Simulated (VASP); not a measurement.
CoO: single-point calculation (part 1 of 2)

The run: single-point calculation of CoO (Fm-3m, 4 atoms in the cell). Method and program: Kohn-Sham DFT of a periodic cell, PBEsol, DFT+U, VASP PAW PBE potentials, recommended, spin-polarised (VASP 6.6.1).

The structure derives from an entry of the Crystallography Open Database.

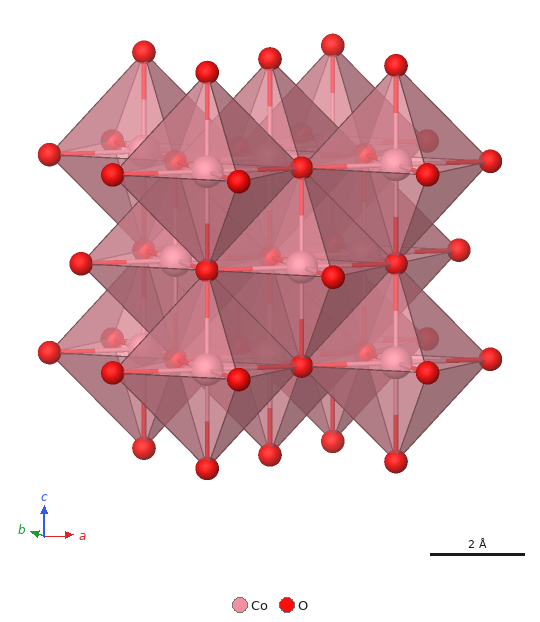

Figure 1. The structure (polyhedral view of the cell 2 times as large as that of the calculation, set on its symmetry axes, seen slightly off an axis; polyhedra are completed across the faces of the cell).

INCAR:
```
  PREC = Accurate
  ENCUT = 520
  EDIFF = 1E-6
  ISMEAR = 0
  SIGMA = 0.05
  LREAL = F
  LASPH = T
  NELM = 150
  ALGO = Normal
  ISIF = 2
  LWAVE = F
  LCHARG = T
  ISPIN = 2
  MAGMOM = 2 -2 0 0
  LORBIT = 11
  LMAXMIX = 4
  LDAU = T
  LDAUTYPE = 2
  LDAUL = 2 -1
  LDAUU = 7 0
  LDAUJ = 0 0
  LDAUPRINT = 1
  GGA = PS
  LELF = T
  LVHAR = T
```

KPOINTS:
```
Automatic mesh
0
Gamma
  8 8 8
```

POSCAR:
```
CoO
1.0
    2.1315016600      2.1315016600      4.2630033200
    2.1315016600     -2.1315016600      0.0000000000
    2.1315016600      2.1315016600      0.0000000000
Co O
2 2
Direct
    0.0000000000      0.0000000000      0.0000000000
    0.5000000000      0.5000000000      0.0000000000
    0.5000000000      0.0000000000      0.5000000000
    0.0000000000      0.5000000000      0.5000000000
```

Machine: 1 thread of Intel Xeon (Granite Rapids), 64 GiB of memory available, shared host.

Launched with:
```bash
cat potpaw_PBE.64/Co/POTCAR potpaw_PBE.64/O/POTCAR > POTCAR
mpirun -np 1 vasp_std > vasp.out
```

OSZICAR:
```
N       E                     dE             d eps       ncg     rms          rms(c)
DAV:   1     0.255642126700E+03    0.25564E+03   -0.14841E+04  5748   0.195E+03
DAV:   2     0.127200157361E+02   -0.24292E+03   -0.22928E+03  5877   0.388E+02
DAV:   3    -0.199162386482E+02   -0.32636E+02   -0.31155E+02  6537   0.166E+02
DAV:   4    -0.212081953435E+02   -0.12920E+01   -0.12784E+01  6527   0.337E+01
DAV:   5    -0.212501600692E+02   -0.41965E-01   -0.41754E-01  7618   0.569E+00    0.243E+01
DAV:   6    -0.203377435376E+02    0.91242E+00   -0.51959E+01  8688   0.127E+02    0.280E+01
DAV:   7    -0.229012510141E+02   -0.25635E+01   -0.73866E+00  6519   0.498E+01    0.142E+01
DAV:   8    -0.236568743070E+02   -0.75562E+00   -0.13977E+00  7371   0.138E+01    0.945E+00
DAV:   9    -0.240726675415E+02   -0.41579E+00   -0.35104E-01  9027   0.129E+01    0.109E+00
DAV:  10    -0.241057687693E+02   -0.33101E-01   -0.15876E-01  7777   0.505E+00    0.390E-01
DAV:  11    -0.241084736068E+02   -0.27048E-02   -0.14740E-02  6977   0.171E+00    0.205E-01
DAV:  12    -0.241092955405E+02   -0.82193E-03   -0.83549E-04  8025   0.497E-01    0.115E-01
DAV:  13    -0.241095807392E+02   -0.28520E-03   -0.29764E-04  8607   0.314E-01    0.571E-02
DAV:  14    -0.241095979620E+02   -0.17223E-04   -0.90146E-05  6945   0.115E-01    0.182E-02
DAV:  15    -0.241095991051E+02   -0.11431E-05   -0.11993E-05  7359   0.349E-02    0.617E-03
DAV:  16    -0.241095991095E+02   -0.43779E-08   -0.56442E-07  3153   0.151E-02
   1 F= -.24109599E+02 E0= -.24109599E+02  d E =-.203649E-11  mag=     0.0000
```

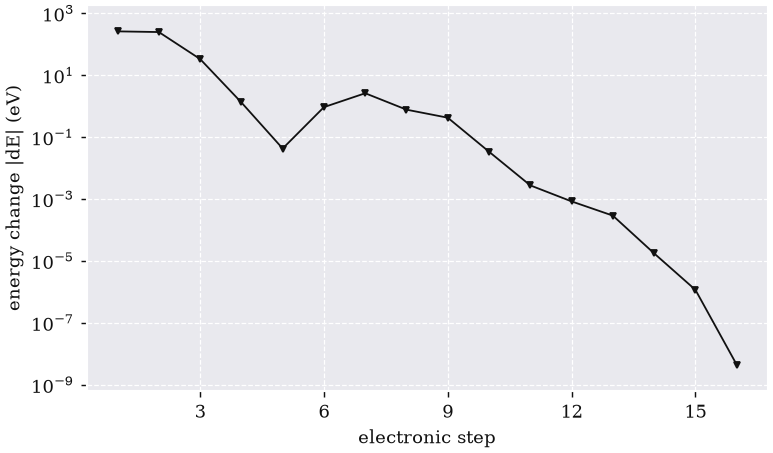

Figure 2. Convergence of the self-consistent field: energy change |dE| against the electronic step. It takes 16 electronic steps. The density is held fixed in the first few steps, and dE rises again when its update begins.

Parts of OUTCAR:
```
PREC = Accurate
   ENCUT = 520
   EDIFF = 1E-6
   ISMEAR = 0
   LREAL = F
   LASPH = T
   NELM = 150
   ISIF = 2
   ISPIN = 2
   LORBIT = 11
   GGA = PS

 ion  position               nearest neighbor table
   1  0.000  0.000  0.000-   4 2.13   3 2.13   4 2.13   4 2.13   4 2.13   3 2.13   2 3.01   2 3.01
                             2 3.01   2 3.01   2 3.01   2 3.01   2 3.01   2 3.01
   2  0.500  0.500  0.000-   3 2.13   3 2.13   4 2.13   3 2.13   3 2.13   4 2.13   1 3.01   1 3.01
                             1 3.01   1 3.01   1 3.01   1 3.01   1 3.01   1 3.01
   3  0.500  0.000  0.500-   2 2.13   1 2.13   2 2.13   2 2.13   2 2.13   1 2.13
   4  0.000  0.500  0.500-   1 2.13   1 2.13   2 2.13   1 2.13   1 2.13   2 2.13

  LATTYP: Found a simple tetragonal cell.
 ALAT       =     3.0143985558
 C/A-ratio  =     1.4142135624

  Lattice vectors:

 A1 = (   2.1315016600,  -2.1315016600,   0.0000000000)
 A2 = (   2.1315016600,   2.1315016600,   0.0000000000)
 A3 = (   0.0000000000,   0.0000000000,   4.2630033200)

Analysis of symmetry for initial positions (statically):
=====================================================================
 Subroutine PRICEL returns following result:

  LATTYP: Found a face centered cubic cell.
 ALAT       =     4.2630033200

  Lattice vectors:

 A1 = (   2.1315016600,   0.0000000000,   2.1315016600)
 A2 = (   2.1315016600,   2.1315016600,   0.0000000000)
 A3 = (   0.0000000000,   2.1315016600,   2.1315016600)

   2 primitive cells build up your supercell.

 Routine SETGRP: Setting up the symmetry group for a
 simple tetragonal supercell.

 Subroutine GETGRP returns: Found 16 space group operations
 (whereof 16 operations were pure point group operations)
 out of a pool of 16 trial point group operations.

The static configuration has the point symmetry D_4h.

Analysis of symmetry for dynamics (positions and initial velocities):
=====================================================================
 Subroutine PRICEL returns following result:

  LATTYP: Found a face centered cubic cell.
 ALAT       =     4.2630033200

  Lattice vectors:

 A1 = (   2.1315016600,   0.0000000000,   2.1315016600)
 A2 = (   2.1315016600,   2.1315016600,   0.0000000000)
 A3 = (   0.0000000000,   2.1315016600,   2.1315016600)

   2 primitive cells build up your supercell.

 Routine SETGRP: Setting up the symmetry group for a
 simple tetragonal supercell.

 Subroutine GETGRP returns: Found 16 space group operations
 (whereof 16 operations were pure point group operations)
 out of a pool of 16 trial point group operations.

The dynamic configuration has the point symmetry D_4h.

Analysis of structural, dynamic, and magnetic symmetry:
=====================================================================
 Subroutine PRICEL returns following result:

  LATTYP: Found a face centered cubic cell.
 ALAT       =     4.2630033200

  Lattice vectors:

 A1 = (   2.1315016600,   0.0000000000,   2.1315016600)
 A2 = (   2.1315016600,   2.1315016600,   0.0000000000)
 A3 = (   0.0000000000,   2.1315016600,   2.1315016600)

   2 primitive cells build up your supercell.

 Routine SETGRP: Setting up the symmetry group for a
 simple tetragonal supercell.

 Subroutine GETGRP returns: Found 16 space group operations
 (whereof 16 operations were pure point group operations)
 out of a pool of 16 trial point group operations.

The overall configuration has the point symmetry D_4h.

 Subroutine INISYM returns: Found 16 space group operations
 (whereof 16 operations are pure point group operations),
 and found     2 'primitive' translations

----------------------------------------------------------------------------------------

                                     Primitive cell

  volume of cell :      19.3681

  direct lattice vectors                    reciprocal lattice vectors
     2.131501660  0.000000000  2.131501660     0.234576407 -0.234576407  0.234576407
     2.131501660  2.131501660  0.000000000     0.234576407  0.234576407 -0.234576407
     0.000000000  2.131501660  2.131501660    -0.234576407  0.234576407  0.234576407

  length of vectors
     3.014398556  3.014398556  3.014398556     0.406298254  0.406298254  0.406298254

  position of ions in fractional coordinates (direct lattice)
     0.000000000  0.000000000  0.000000000
     0.500000000  0.500000000  0.500000000

  ion indices of the primitive-cell ions
   primitive index   ion index
                 1           1
                 2           3

----------------------------------------------------------------------------------------

 KPOINTS: Automatic mesh

Automatic generation of k-mesh.
 Grid dimensions read from file:
 generate k-points for:    8    8    8

 Generating k-lattice:

  Cartesian coordinates                     Fractional coordinates (reciprocal lattice)
     0.000000000  0.000000000  0.029322051     0.125000000  0.000000000  0.000000000
     0.029322051 -0.029322051  0.000000000     0.000000000  0.125000000  0.000000000
     0.029322051  0.029322051 -0.029322051     0.000000000  0.000000000  0.125000000

  Length of vectors
     0.029322051  0.041467642  0.050787282

  Shift w.r.t. Gamma in fractional coordinates (k-lattice)
     0.000000000  0.000000000  0.000000000

 Subroutine IBZKPT returns following result:
 ===========================================

 Found     75 irreducible k-points:

 Following reciprocal coordinates:
            Coordinates               Weight
  0.000000  0.000000  0.000000      1.000000
  0.125000  0.000000  0.000000      2.000000
  0.250000  0.000000  0.000000      2.000000
  0.375000  0.000000  0.000000      2.000000
  0.500000  0.000000  0.000000      1.000000
  0.000000  0.125000  0.000000      4.000000
  0.125000  0.125000  0.000000      8.000000
  0.250000  0.125000  0.000000      8.000000
  0.375000  0.125000  0.000000      8.000000
  0.500000  0.125000  0.000000      4.000000
  0.000000  0.250000  0.000000      4.000000
  0.125000  0.250000  0.000000      8.000000
  0.250000  0.250000  0.000000      8.000000
  0.375000  0.250000  0.000000      8.000000
  0.500000  0.250000  0.000000      4.000000
  0.000000  0.375000  0.000000      4.000000
  0.125000  0.375000  0.000000      8.000000
  0.250000  0.375000  0.000000      8.000000
  0.375000  0.375000  0.000000      8.000000
  0.500000  0.375000  0.000000      4.000000
  0.000000  0.500000  0.000000      2.000000
  0.125000  0.500000  0.000000      4.000000
  0.250000  0.500000  0.000000      4.000000
  0.375000  0.500000  0.000000      4.000000
 [... further k-points ...]
   k-points           NKPTS =     75   k-points in BZ     NKDIM =     75   number of bands    NBANDS=     19
   number of dos      NEDOS =    301   number of ions     NIONS =      4
   total plane-waves  NPLWV =  23040
   dimension x,y,z NGX =    40 NGY =   24 NGZ =   24
   dimension x,y,z NGXF=    80 NGYF=   48 NGZF=   48
   ions per type =               2   2
   NGX,Y,Z   is equivalent  to a cutoff of  12.74, 13.24, 13.24 a.u.
   NGXF,Y,Z  is equivalent  to a cutoff of  25.47, 26.47, 26.47 a.u.
 SYSTEM =  unknown system
   PREC   = accura    normal or accurate (medium, high low for compatibility)
   ISTART =      0    job   : 0-new  1-cont  2-samecut
   ICHARG =      2    charge: 1-file 2-atom 10-const
   ISPIN  =      2    spin polarized calculation?
   LNONCOLLINEAR =      F non collinear calculations
   LSORBIT =      F    spin-orbit coupling
   LASPH  =      T    aspherical Exc in radial PAW
   ENCUT  =  520.0 eV  38.22 Ry    6.18 a.u.   9.71  5.60  5.60*2*pi/ulx,y,z
   NELM   =    150;   NELMIN=  2; NELMDL= -5     # of ELM steps
   EDIFF  = 0.1E-05   stopping-criterion for ELM
   LREAL  =      F    real-space projection
   EDIFFG = 0.1E-04   stopping-criterion for IOM
   NSW    =      0    number of steps for IOM
   IBRION =     -1    ionic relax: 0-MD 1-quasi-New 2-CG
   NFREE  =      0    steps in history (QN), initial steepest desc. (CG)
   ISIF   =      2    stress and relaxation
   ISYM   =      2    0-nonsym 1-usesym 2-fastsym
   POTIM  = 0.5000    time-step for ionic-motion
   TEBEG  =    0.0;   TEEND  =   0.0 temperature during run
   PSTRESS=    0.0 pullay stress
   NELECT =      30.0000    total number of electrons
   NUPDOWN=      -1.0000    fix difference up-down
   EMIN   =  10.00;   EMAX   =-10.00  energy-range for DOS
   EFERMI =   0.00;   METHOD = LEGACY
   ISMEAR =     0;   SIGMA  =   0.05  broadening in eV -4-tet -1-fermi 0-gaus
   EFERMI_NEDOS =   21; number of points for ismear=-14 and -15
   IALGO  =     38    algorithm
   IMIX   =      4    mixing-type and parameters
     AMIX     =   0.40;   BMIX     =  1.00
     AMIX_MAG =   1.60;   BMIX_MAG =  1.00
  volume/ion in A,a.u.               =       9.68        65.35
  Fermi-wavevector in a.u.,A,eV,Ry     =   1.503406  2.841025 30.752286  2.260229
  Thomas-Fermi vector in A             =   2.614520
   LORBIT       =     11    0 simple, 1 ext, 2 COOP (PROOUT), +10 PAW based schemes
 LDA+U is selected, type is set to LDAUTYPE =  2
   angular momentum for each species LDAUL =     2   -1
   U (eV)           for each species LDAUU =   7.0  0.0
   J (eV)           for each species LDAUJ =   0.0  0.0
   GGA     = PS    functional components
   LHFCALC =     F    Hartree Fock is set to
   AEXX    =    0.0000 exact exchange contribution
   IVDW    =     0    specifies the selected vdW correction
   LEPSILON=     F    determine dielectric tensor
   LRPA    =     F    only Hartree local field effects (RPA)
 spin polarized calculation
 Gauss-broadening in eV      SIGMA  =   0.05
  energy-cutoff  :      520.00
  volume of cell :       38.74
 maximum number of plane-waves:      1088
   NGX = 19   NGY = 11   NGZ = 11

 number of electron      29.9999998 magnetization       0.0000000

atom =   1  type =  1  l = 2

 onsite density matrix

spin component  1

  0.9815  0.0000  0.0000 -0.0000  0.0000
  0.0000  0.9800  0.0000 -0.0000  0.0000
  0.0000  0.0000  1.0309 -0.0000 -0.0000
 -0.0000 -0.0000 -0.0000  0.9800 -0.0000
  0.0000  0.0000 -0.0000 -0.0000  1.0326

spin component  2

  0.0267 -0.0000 -0.0000  0.0000 -0.0000
 -0.0000  0.9751 -0.0000 -0.0000 -0.0000
 -0.0000 -0.0000  0.0890 -0.0000 -0.0000
  0.0000 -0.0000 -0.0000  0.9751  0.0000
 -0.0000 -0.0000 -0.0000  0.0000  0.1144

 occupancies and eigenvectors
```

Time and hardware: the PBEsol+U single point behind this (4 atoms in its input) took 43 s on one MPI rank of Intel Xeon 6975P-C (Granite Rapids). The machine was shared, so the time is rough.
